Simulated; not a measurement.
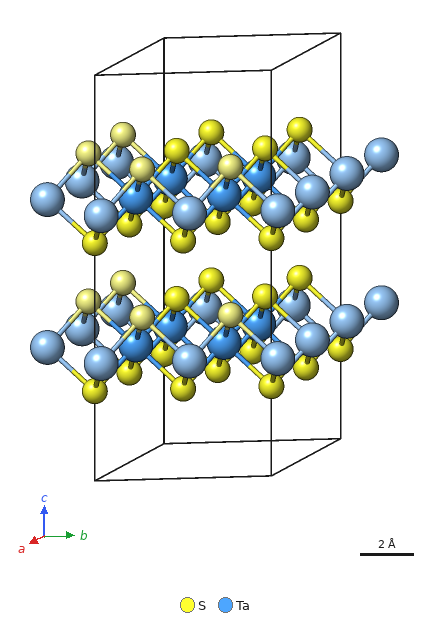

Fig. 1: The structure as given in the input (ball-and-stick view of the 2 × 2 repeat of the cell, with the vacuum cut short, seen slightly off an axis; neighbours outside the cell are drawn fainter).

# Single-point calculation, with input and output: TaS2

- system: TaS2 (slab, 6 atoms in the cell)
- method: DFT PBE+D3(BJ), scalar-relativistic, plane waves, PAW, no spin polarisation

The structure derives from a Materials Project entry. It belongs to a series of runs on one base structure; here: clean surface.

**Input file**
```yaml
crystal:
  lattice:
    - [3.38181247, 0.0, 0.0]
    - [-1.69090623, 2.92873551, 0.0]
    - [0.0, 0.0, 27.3166672941]
  atoms:
    - { symbol: S, position: [0.0, 0.0, 0.3384350278] }
    - { symbol: Ta, position: [0.6666666662, 0.3333333328, 0.3944064307] }
    - { symbol: S, position: [0.3333333328, 0.6666666667, 0.4500698422] }
    - { symbol: S, position: [0.0, 0.0, 0.5499301561] }
    - { symbol: Ta, position: [0.6666666662, 0.3333333328, 0.6055935695] }
    - { symbol: S, position: [0.3333333328, 0.6666666667, 0.6615649737] }
basis:
  ecutwfc: 420.0
  fft_grid_basis: typed
kpoints:
  mp_grid: { grid: [30, 30, 1] }
hamiltonian:
  xc: pbe
  dispersion: d3bj
  pseudopotentials: { kind: paw }
scf:
  occupations: { method: gaussian, width: 0.05 }
output:
  forces: true
  eigenvalues: true
  band_densities:
    - { e_range: [-2.0, -1.0] }
    - { e_range: [-1.0, -0.5] }
    - { e_range: [-0.5, -0.25] }
    - { e_range: [-0.25, 0.0] }
    - { e_range: [0.0, 0.25] }
    - { e_range: [0.25, 0.5] }
    - { e_range: [0.5, 1.0] }
    - { e_range: [1.0, 1.5] }
  band_residual_tolerance: 1.0e-05
  write_potential: true
  elf: true
  write_density: true
  volumetric_format: npy
efield:
  axis: 3
  dipole_correction: true
  ramp_width: 0.04
checkpoint:
  read: start.run
  write: ck
  compress: false
  write_wavefunctions: false
  write_every: 100000
```

Hardware: 1 thread of Arm Neoverse V2, 112 GiB of memory available, shared host.

Command:
```bash
dft run input.yaml --threads 1 --pin off --max-ram 2211MiB --backend cpu --events-out ev --progress --plain --runs-dir out
```

**What the program printed**
```
Engine: dft, aarch64-unknown-linux-gnu
Pseudopotentials: kind: paw
Pseudopotential: S, paw, valence charge 6, recommended cutoff 420 eV (normal), S.paw
Pseudopotential: Ta, paw, valence charge 13, recommended cutoff 420 eV (normal), Ta.paw
Functional definition: PBE
  parameter kappa = 0.804
  parameter beta = 0.06672455060314922
  exchange = pbe_x(kappa = kappa, mu = beta*pi^2/3)
  correlation = pbe_c(beta = beta)
Crystal: 6 atoms, lattice volume = 270.556 Å³
Basis set: ecut = 420 eV, 5323 PW (Γ), exchange–correlation on 48×48×384 points (8 copies of the dense FFT grid, shifted against one another)
Bands: 31, of which v1, the nominal top of the filled ones, is band 25 counted from 1 (24 counted from 0)
Symmetry: 6 space group operations
k-points: 91 of 900 (time reversal used)
Non-local potential: S, projectors of the file, l = 0: 2, l = 1: 2, l = 2: 2
Non-local potential: Ta, projectors of the file, l = 0: 3, l = 1: 2, l = 2: 2, l = 3: 1
PAW form: soft (Blöchl's): semilocal exchange-correlation on the pseudo side does not see the compensation charge
PAW one-centre angular grid: S, 110 points (default); XC on 64 Gauss nodes
PAW one-centre angular grid: Ta, 590 points (default); XC on 64 Gauss nodes
Initial density: read from a saved state, or passed on in memory by an earlier SCF of this step, an earlier step, the calling program or the single point that the run made first
Stability of the state it starts from, as read at its close in the unpolarized treatment: not read negative (Ritz values of 1 − χ₀K, real part plus size of imaginary part, from 1.1 to 1.4, by its mixing steps under the symmetry group of the SCF that read it)
Initial wavefunctions: pseudopotential atomic-orbital guess
Functional: x = pbe(κ = 0.804, μ = 0.2195149727645171), c = pbe(β = 0.06672455060314922)
iter 1 solved again at ethr=1.80e-6 eV; its pass at ethr=3.10e-3 eV (dr2=9.00e-4 eV) is discarded
SCF iter   1: F=—  HF=-23480.992831 eV  |F-HF|=—  |Δ(HF+E_count)|=         —  Δρ=4.39e-4  dr2=9.55e-4  ethr=1.80e-6  p=0.000 e·Å  D=1.86e-10 V/Å  ΔV_dip=-0.00 eV  dr2_dipole=8.13e-13  V_vac-E_F(+/−)=5.11/5.11 eV  ⟨swp⟩=3.6  Hψ=22961  notcnv=0
efield: sawtooth ramp at fractional position 0.9800 (handed on by an earlier solve), width 0.0400; the density the first Hamiltonian is built on has a dipole p = 0.000 e·Å; the dipole correction subtracts the counter field D = 1.86e-10 V/Å, which shifts the + side's vacuum level by -0.00 eV against the − side's; the planar-averaged density in the ramp window peaks in size at 2.1e-6 e/Å³
preconditioner: auto → LDOS  [metal: Δε(μ)=0.016 eV  Ē_g=7.854 eV  σ=0.050 eV  W_gap=0.18  n_scr=16 (ndim 8)  ℏωp=13.2 eV  f_vac=0.555  D(μ)=3.29/eV (n_scr^D=12)  β→1.0]
SCF iter   2: F=—  HF=-23480.992644 eV  |F-HF|=—  |Δ(HF+E_count)|=   1.87e-4  Δρ=1.71e-4  dr2=5.75e-5  ethr=1.80e-6  p=-0.000 e·Å  D=-9.74e-8 V/Å  ΔV_dip=0.00 eV  dr2_dipole=3.90e-14  V_vac-E_F(+/−)=5.11/5.11 eV  ⟨swp⟩=2.0  Hψ=4278  notcnv=0
SCF iter   3: F=—  HF=-23480.992547 eV  |F-HF|=—  |Δ(HF+E_count)|=   9.70e-5  Δρ=5.72e-5  dr2=1.23e-5  ethr=1.15e-7  p=-0.000 e·Å  D=-3.87e-8 V/Å  ΔV_dip=0.00 eV  dr2_dipole=1.29e-13  V_vac-E_F(+/−)=5.10/5.10 eV  ⟨swp⟩=2.0  Hψ=4369  notcnv=0
SCF iter   4: F=—  HF=-23480.992545 eV  |F-HF|=—  |Δ(HF+E_count)|=   2.14e-6  Δρ=1.61e-5  dr2=1.95e-6  ethr=2.46e-8  p=-0.000 e·Å  D=-3.88e-8 V/Å  ΔV_dip=0.00 eV  dr2_dipole=6.21e-19  V_vac-E_F(+/−)=5.10/5.10 eV  ⟨swp⟩=2.0  Hψ=4357  notcnv=0
SCF iter   5: F=-23480.992545 eV  HF=-23480.992545 eV  |F-HF|=5.06e-8  |Δ(HF+E_count)|=   1.19e-7  Δρ=3.21e-6  dr2=3.06e-8  ethr=2.00e-10  p=-0.000 e·Å  D=-1.60e-8 V/Å  ΔV_dip=0.00 eV  dr2_dipole=1.08e-16  V_vac-E_F(+/−)=5.10/5.10 eV  ⟨swp⟩=17.5  Hψ=28855  notcnv=0
SCF 1 converged in 5 iterations: F = -23480.992545 eV  dr2 = 3.06e-8
  greatest PAW one-centre occupation: 0.999 electrons in one spin orbital (limit 2), on the Ta atom at site 1 (counted from 0), in its partial waves of l = 0
```

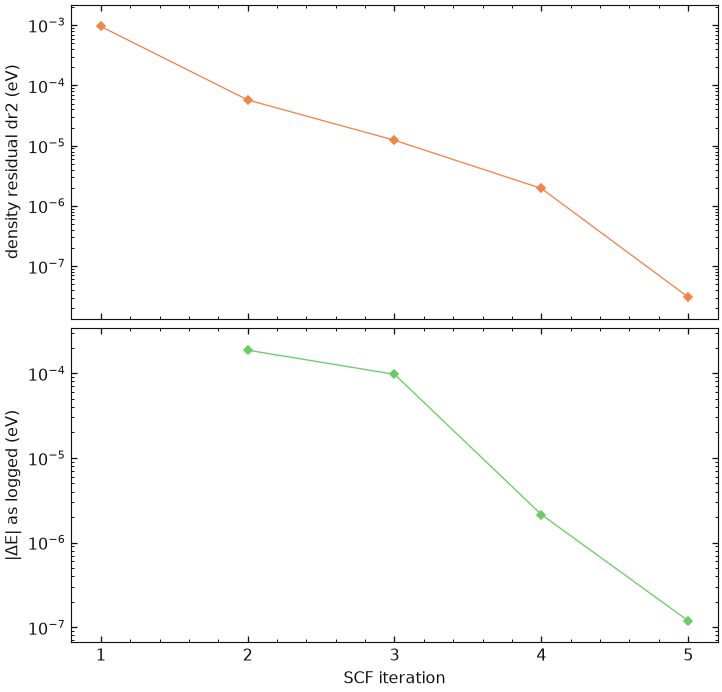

Fig. 2: Convergence of the self-consistent field: density residual dr2 and size of the energy change against the SCF iteration. The residual falls at every step.

```
NSCF: frozen V_eff on 41 k-points
efield: sawtooth ramp at fractional position 0.9800 (kept from the solve that this one continues, or follows in the run), width 0.0400; the density the first Hamiltonian is built on has a dipole p = -0.000 e·Å; the dipole correction subtracts the counter field D = -1.60e-8 V/Å, which shifts the + side's vacuum level by +0.00 eV against the − side's; the planar-averaged density in the ramp window peaks in size at 2.1e-6 e/Å³
WARN: The output density's exchange-correlation potential varies sharply where the density is thin. Do not read a vacuum level from v_tot or v_xc, or from such a field of the output density. On a cell that repeats whose density bears no net charge and no dipole along the vacuum's axis use v_es (v_loc + v_h of the components); under efield.dipole_correction with no amplitude use v_es + v_field, which holds any external_charges[].barrier, or the levels of the report's work_function block, which leave it out; under a non-zero efield.amplitude the vacuum is tilted and has no level; on a cell that repeats and bears such a dipole with no correction it is tilted too, and efield.dipole_correction with no amplitude gives each side of its ramp a level where efield: is served; in a cell that repeats whose density bears a net charge (total_charge, or a fill off its count) it is curved and has none; of a slab under crystal.periodic whose density bears no net charge use v_es, which has a level on each side, short of where the two are joined; of another it falls or rises all the way out and has none; of a slab beside external_charges read slab_vacuum_level instead, which it has where they leave it neutral. The grid or the basis barely resolves most such structure, and the values can differ between equally converged runs; as a rule a tighter scf.convergence.dr2_threshold does not remove it. Where the density itself ripples (under the LDA too) a higher basis.ecutwfc lessens it. The files hold the spikes' plane waves up to the density's cutoff. Files: v_tot_of_output_density and the like, and their columns of v_z.tsv (output.write_potential); v_xc_of_output_density and the like, and their columns of v_comp_z.tsv (output.write_potential_components). Measured: with its Gaussian average of σ = 0.25 Å subtracted twice, the exchange-correlation potential is over 0.1 eV at 6 of the grid points where the equally averaged density (valence and model cores) is under 1e-3 e/Å³, and 0.104 eV at the most among them, at an averaged density of 2.1e-9 e/Å³. The input density's (outcome.potential() and, of a run that writes arrays, v_tot and v_xc) is over 0.1 eV, so measured, at 208 points of its own thin density, 0.215 eV at the most. See output.write_potential in the manual, Limitations
SCF converged after 5 iterations
Free energy (F): -23480.992545 eV
Harris-Foulkes:  -23480.992545 eV  (|F-HF|=5.06e-8)
Internal energy: -23480.988446 eV  (E = F + TS)
E sigma→0 (E₀):  -23480.990496 eV
Entropy (-TS):   -0.004099 eV (-0.683 meV/atom)
Fermi energy:    1.570334 eV
Dipole field:    D = -0.000000 V/Å  (p = -0.000000 e·Å, saw-weighted, corrected)
Work function:   Φ+ = 5.1039 eV   Φ− = 5.1039 eV
Levels:          The Fermi level and band energies are counted from a zero that moves with the ramp; work functions are not
--- Per-component energies (eV) ---
  E_band       = -824.724380
  E_kinetic    = 1158.479557
  E_local      = -40615.026006  (includes V_loc(G=0)·N_el)
  E_nonlocal   = 141.923472
  E_hartree    = 19746.942919
  E_xc         = -825.818068
  E_vxc        = -758.420524  (∫ρ·V_xc dr)
  E_paw        = -19194.141925  (= ΣΔE_a)
  E_vpaw       = -245.562280  (= ΣTr[D̂ρ^β])
  E_aug_tail   = 0.000290  (compensation charges beyond the density's cutoff)
  E_efield     = 0.000000  (sawtooth field / dipole correction)
  E_vefield    = 0.000000  (∫n·V_field dr)
  E_ewald      = 16108.712919
  E_disp       = -2.061605  (pairwise vdW)
  E_smearing   = -0.004099  (= −TS)
  E_closure    = 0.000000  (closes the sum)
  Σ components = -23480.992545   (vs F -23480.992545, Δ=0.00e0)
--- Forces (eV/Å), atoms counted from 1 ---
  atom   1  S     -0.00000000    -0.00000000     0.00785852
  atom   2  Ta    -0.00000000    -0.00000000     0.00190990
  atom   3  S      0.00000000     0.00000000    -0.00818497
  atom   4  S     -0.00000000    -0.00000000     0.00818578
  atom   5  Ta     0.00000000     0.00000000    -0.00191006
  atom   6  S      0.00000000     0.00000000    -0.00785915
  max |Σ_I F_I| component: 1.95e-8 eV/Å
--- Band table (eV; the first three rows and the last of 91) ---
  k-point 0: bands = ["-67.3207", "-67.3207", "-33.7657", "-33.7656", "-33.7581", "-33.7581", "-33.7581", "-33.7581", "-13.2802", "-13.0557", "-11.8415", "-11.5174", "-5.0560", "-4.2702", "-2.3549", "-2.3549", "-2.3283", "-2.3283", "-1.5556", "-0.3364", "0.6722", "0.6722", "0.7800", "0.7800", "1.6371", "1.6371", "1.6576", "1.6576", "1.8649", "2.4192", "5.3603"]
  k-point 1: bands = ["-67.3206", "-67.3206", "-33.7652", "-33.7651", "-33.7610", "-33.7610", "-33.7588", "-33.7588", "-13.2641", "-13.0394", "-11.8384", "-11.5165", "-5.0370", "-4.2527", "-2.4234", "-2.3923", "-2.3469", "-2.3192", "-1.4647", "-0.3108", "0.5044", "0.5860", "0.6135", "0.6948", "1.6863", "1.7026", "1.7247", "1.7509", "1.9122", "2.4664", "5.2949"]
  k-point 2: bands = ["-67.3202", "-67.3202", "-33.7696", "-33.7696", "-33.7635", "-33.7634", "-33.7608", "-33.7608", "-13.2161", "-12.9911", "-11.8294", "-11.5140", "-4.9804", "-4.2011", "-2.6266", "-2.4949", "-2.3239", "-2.2929", "-1.2737", "-0.2536", "0.1266", "0.2356", "0.3926", "0.5041", "1.6994", "1.7366", "1.9313", "1.9563", "2.0717", "2.6015", "5.1500"]
  k-point 90: bands = ["-67.3082", "-67.3082", "-33.9391", "-33.9391", "-33.9385", "-33.9385", "-33.7091", "-33.7091", "-11.3162", "-11.3162", "-11.2022", "-11.2022", "-4.0133", "-3.8401", "-3.8401", "-3.7648", "-3.6349", "-3.6349", "-2.1166", "-2.1166", "-2.0781", "-1.9597", "-1.9597", "-1.6901", "2.8494", "2.8898", "2.9929", "2.9929", "3.3761", "3.3761", "5.6842"]
--- Band densities, each state counted as filled ---
  window                                       electrons  max residual (eV)  cut levels
  e_range: [-2, -1]                             1.468889             3.2e-9           0
  e_range: [-1, -0.5]                           0.815556             3.2e-9           0
  e_range: [-0.5, -0.25]                        0.493333             3.3e-9           0
  e_range: [-0.25, 0]                           0.653333             3.6e-9           0
  e_range: [0, 0.25]                            0.928889             3.3e-6           0
  e_range: [0.25, 0.5]                          0.628889             2.9e-6           0
  e_range: [0.5, 1]                             1.362222             3.3e-6           0
  e_range: [1, 1.5]                             1.551111             3.4e-6           0
```

**File band_densities.tsv**
```
# window	n_electrons	max_residual_ev	n_cut_levels
# fermi_ev = 1.570334
# range_zeros_ev = 1.570334
# range_zeros_ev: from where a range's energies are measured, in spin up and in spin down where the run solves two channels
e_range_-2_-1	1.468889	3.247e-9	0
e_range_-1_-0.5	0.815556	3.198e-9	0
e_range_-0.5_-0.25	0.493333	3.347e-9	0
e_range_-0.25_0	0.653333	3.607e-9	0
e_range_0_0.25	0.928889	3.330e-6	0
e_range_0.25_0.5	0.628889	2.908e-6	0
e_range_0.5_1	1.362222	3.289e-6	0
e_range_1_1.5	1.551111	3.407e-6	0
```

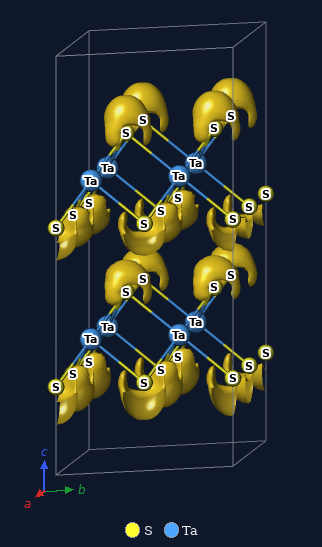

Fig. 3: Isosurface of the electron localisation function at 0.85 (yellow), seen slightly off an axis. Core shells and regions of very low density are left out. Sticks mark near contacts. Counts are for one cell; the picture repeats the cell along the surface. Profiles from the grid: Ta–S (2.47 Å): the ELF is about 0.40 at the midpoint; no shared pair; the contact is polar. Core electrons are frozen (PAW), so the fields are smoothed inside the atomic spheres.

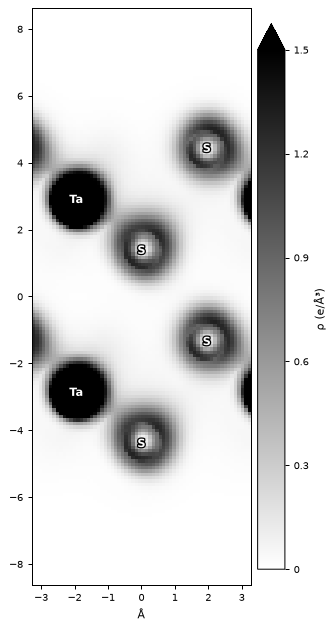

Fig. 4: Valence pseudo-density on the (110) plane of the calculation cell, a cut from vacuum to vacuum. The section cuts through S and Ta sites. Ta–S (2.47 Å): ρ at the midpoint is about 0.52 e/Å³. The density dies away to nearly zero in the vacuum.

**Results in brief**

```csv
quantity,value
outcome,converged
electrons treated,50
free energy,−23480.9925 eV
"work function, top face",5.10 eV
"work function, bottom face",5.10 eV
Fermi energy,1.570 eV
gap on the k-point mesh,none (metallic)
work function (upper face),5.10 eV
largest force (length of the vector),0.008 eV/Å
wall time,1.8 min
peak memory,0.79 GiB
```

**Notes**

Warnings of the run: the exchange-correlation potential is rough where the density is thin. Spin–orbit coupling is left out, which matters for Ta.
